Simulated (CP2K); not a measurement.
## HfH₂: 6 runs along one coordinate

System: HfH₂ (I4/mmm, 3 atoms in the cell).
Method: Kohn-Sham DFT of a periodic cell, PBE, GTH-PBE with UZH-TZVP basis, no spin polarisation (CP2K 2026.2).

The 6 runs differ only in the geometry, by an even scaling of the cell at fixed fractional positions. The structure derives from an entry of the Crystallography Open Database.

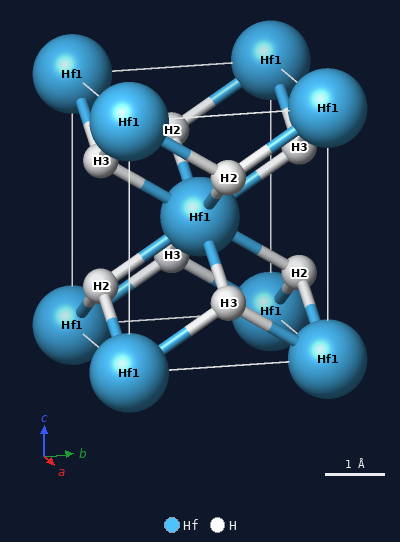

Figure 1. The structure of run 4 (ball-and-stick view of the cell 2 times as large as that of the calculation, set on its symmetry axes, seen slightly off an axis; atoms are numbered from 1 in the order of the input).

**Input of run 4**
```
&GLOBAL
  PROJECT hfh2_eos
  RUN_TYPE ENERGY_FORCE
  PRINT_LEVEL LOW
&END GLOBAL
&FORCE_EVAL
  METHOD QS
  STRESS_TENSOR ANALYTICAL
  &DFT
    BASIS_SET_FILE_NAME BASIS_MOLOPT_UZH
    POTENTIAL_FILE_NAME POTENTIAL_UZH
    WFN_RESTART_FILE_NAME previous-RESTART.kp
    &MGRID
      CUTOFF 550
      REL_CUTOFF 60
      NGRIDS 5
    &END MGRID
    &QS
      METHOD GPW
      EPS_DEFAULT 1.0E-10
    &END QS
    &KPOINTS
      SCHEME MONKHORST-PACK 11 11 11
      GAMMA_CENTERED T
      SYMMETRY T
      SYMMETRY_BACKEND SPGLIB
    &END KPOINTS
    &SCF
      SCF_GUESS RESTART
      EPS_SCF 1.0E-6
      MAX_SCF 100
      ADDED_MOS 15
      CHOLESKY OFF
      EPS_EIGVAL 1.0E-7
      &DIAGONALIZATION ON
        ALGORITHM STANDARD
      &END DIAGONALIZATION
      &MIXING ON
        METHOD BROYDEN_MIXING
        ALPHA 0.4
        BETA 1.5
        NBUFFER 8
      &END MIXING
      &SMEAR ON
        METHOD FERMI_DIRAC
        ELECTRONIC_TEMPERATURE [K] 580.226
      &END SMEAR
    &END SCF
    &XC
      &XC_FUNCTIONAL
        &GGA_X_PBE
        &END GGA_X_PBE
        &GGA_C_PBE
        &END GGA_C_PBE
      &END XC_FUNCTIONAL
    &END XC
    &PRINT
      &KPOINTS ON
      &END KPOINTS
      &MULLIKEN ON
      &END MULLIKEN
      &MO ON
        ENERGIES T
        OCCUPATION_NUMBERS T
        &EACH
          QS_SCF 0
        &END EACH
        ADD_LAST NUMERIC
      &END MO
    &END PRINT
  &END DFT
  &SUBSYS
    &CELL
      A 3.3085319967 0.0000000000 0.0000000000
      B -0.3962039913 3.2847231802 0.0000000000
      C -1.4561640027 -1.6423615901 2.4756047298
      PERIODIC XYZ
    &END CELL
    &COORD
      SCALED
      Hf  0.0000000000 0.0000000000 0.0000000000
      H   0.2500000000 0.7500000000 0.5000000000
      H   0.7500000000 0.2500000000 0.5000000000
    &END COORD
    &KIND Hf
      BASIS_SET TZVP-MOLOPT-PBE-GTH-q12
      POTENTIAL GTH-PBE-q12
    &END KIND
    &KIND H
      BASIS_SET TZVP-MOLOPT-PBE-GTH-q1
      POTENTIAL GTH-PBE-q1
    &END KIND
    &PRINT
      &ATOMIC_COORDINATES ON
      &END ATOMIC_COORDINATES
      &CELL ON
      &END CELL
    &END PRINT
  &END SUBSYS
  &PRINT
    &FORCES ON
    &END FORCES
    &STRESS_TENSOR ON
    &END STRESS_TENSOR
  &END PRINT
&END FORCE_EVAL
```

Command:
```bash
OMP_NUM_THREADS=1 cp2k.psmp -i hfh2_eos.inp -o hfh2_eos.out
```

Lattice vectors (Å) and fractional positions of run 4:
```
   3.308532    0.000000    0.000000
  -0.396204    3.284723    0.000000
  -1.456164   -1.642362    2.475605
Hf  0.000000  0.000000  0.000000
H   0.250000  0.750000  0.500000
H   0.750000  0.250000  0.500000
```

Run 3 differs from it as follows:
```diff
-      A 3.3085319967 0.0000000000 0.0000000000
-      B -0.3962039913 3.2847231802 0.0000000000
-      C -1.4561640027 -1.6423615901 2.4756047298
+      A 3.2647052204 0.0000000000 0.0000000000
+      B -0.3909556383 3.2412117896 0.0000000000
+      C -1.4368747910 -1.6206058948 2.4428114019
```

**Results, with one run withheld**

```csv
run,volume per atom (Å³),"free energy per atom, from the lowest run given (meV)",pressure (GPa)
1,8.265,6.87,8.09
2,8.440,0.00,4.51
3,8.616,?,?
4,8.968,0.45,−4.37
5,9.144,6.60,−6.77
6,9.320,15.25,−8.96
```

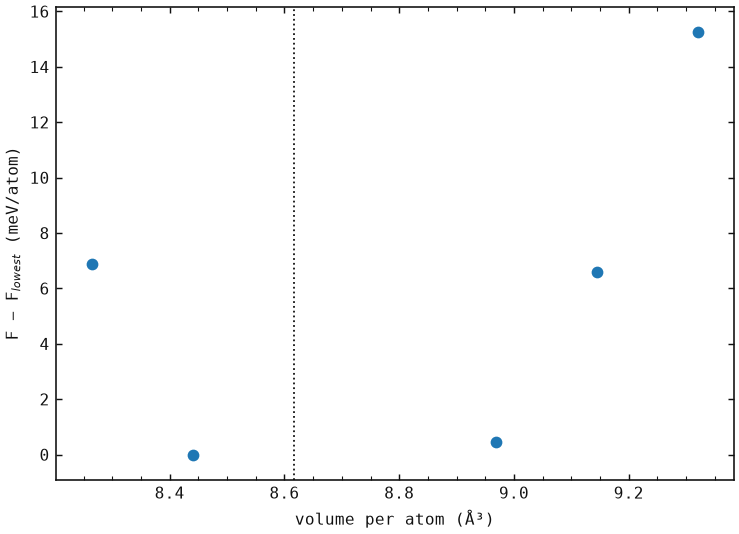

Figure 2. Free energy per atom of the runs given; the dotted line marks run 3.

Fit the runs given and predict run 3.

A cubic polynomial in V^(−2/3) (the Birch–Murnaghan form), fitted to the 5 runs given, misses them by at most 0.01 meV per atom. With x = V^(−2/3) − 0.23440 Å⁻², it reads F = −2.662 − 704.83 x + 1.6015e+05 x² − 9392.7 x³ (meV per atom). At run 3 it gives −3.15 meV per atom, and the run itself gives −3.14. The slope of the fit gives a pressure −dF/dV of 1.26 GPa there, and the run prints 1.25 GPa. The fit has its minimum at 8.689 Å³ per atom, where V d²F/dV² gives 147 GPa. Cell shape and fractional positions are held, so this is the stiffness under even scaling; the relaxed bulk modulus wasn't computed.

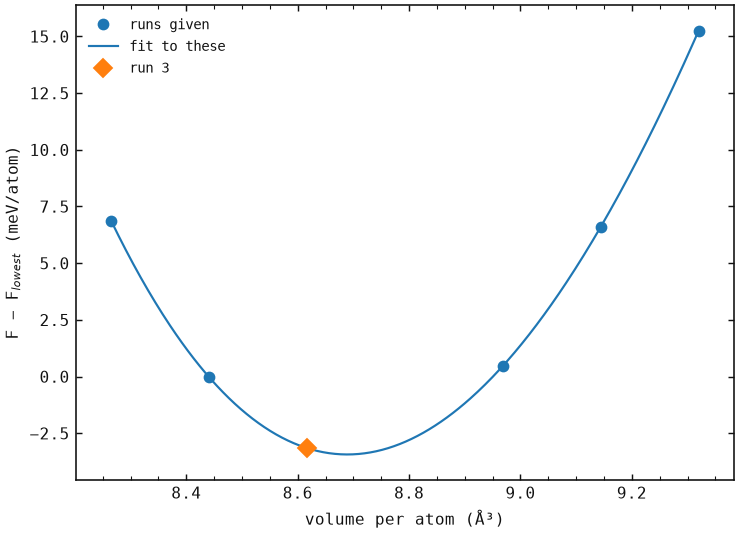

Figure 3. The fit and the withheld run.

**Some lines of the output (run 3)**
```
[...]
 MO| E(Fermi):            0.384699 a.u.         10.468193 eV
 MO| Band gap:            0.222911 a.u.          6.065711 eV
 MO| Band gap:            0.144929 a.u.          3.943712 eV
 MO| Band gap:            0.124880 a.u.          3.398159 eV
 MO| Band gap:            0.197983 a.u.          5.387385 eV
 MO| Band gap:            0.288202 a.u.          7.842372 eV
 MO| Band gap:            0.276082 a.u.          7.512569 eV
 MO| Band gap:            0.152873 a.u.          4.159898 eV
 MO| Band gap:            0.120864 a.u.          3.288872 eV
 MO| Band gap:            0.155537 a.u.          4.232370 eV
 MO| Band gap:            0.229761 a.u.          6.252109 eV
 MO| Band gap:            0.271494 a.u.          7.387725 eV
 MO| Band gap:            0.193721 a.u.          5.271418 eV
 MO| Band gap:            0.111551 a.u.          3.035452 eV
```

Notes: Spin–orbit coupling is left out, which matters for Hf.

Run times: 6 timed runs behind this (PBE single point; inputs of 3 atoms) took 82 s to 1.9 min of wall time each (median 92 s), on one thread of Arm Neoverse V2. The hosts were shared with other jobs, which can slow a run.
